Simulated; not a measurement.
# AuSb₂: vibrational heat capacity

AuSb₂, cubic, space group Fm3̄m (No. 225), with a = 6.774 Å. The phonons behind the curve were computed with PBEsol by linear response on a 4 × 4 × 4 mesh of wavevectors (a plane-wave cutoff of 420 eV and 12 × 12 × 12 k-points), at the computed lattice constants.

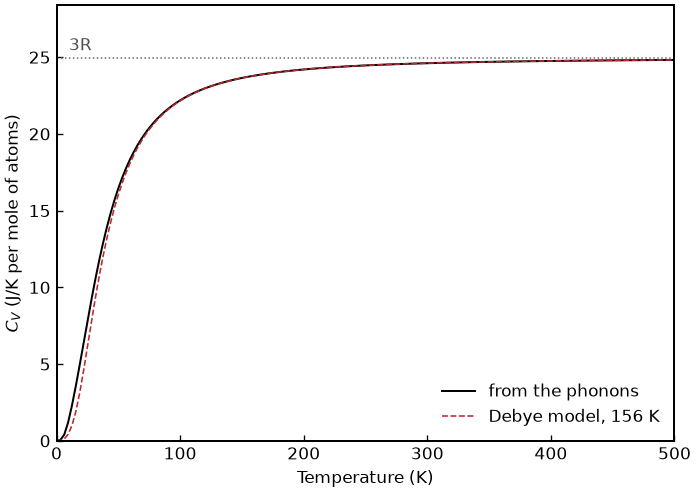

At 300 K the heat capacity is 24.6 J/K per mole of atoms, 99 % of the classical 3R = 24.9. Half of 3R is reached at 37 K and 90 % at 106 K. The highest phonon frequency is 138 cm⁻¹, which corresponds to 199 K: far below that temperature the stiffest modes are hardly excited. The dashed line is a Debye model with 156 K, taken from the second moment of the spectrum. It departs most near 19 K, where it is 1.8 J/K lower than the sum over the computed modes. All of this is harmonic, at constant volume.

Measured cost: 25 min on 4 threads of Arm Neoverse V2, shared host (DFPT phonons, PBEsol, Sb2Au, 3 atoms, k-mesh 12×12×12, cutoff 420 eV, q-mesh 4×4×4).
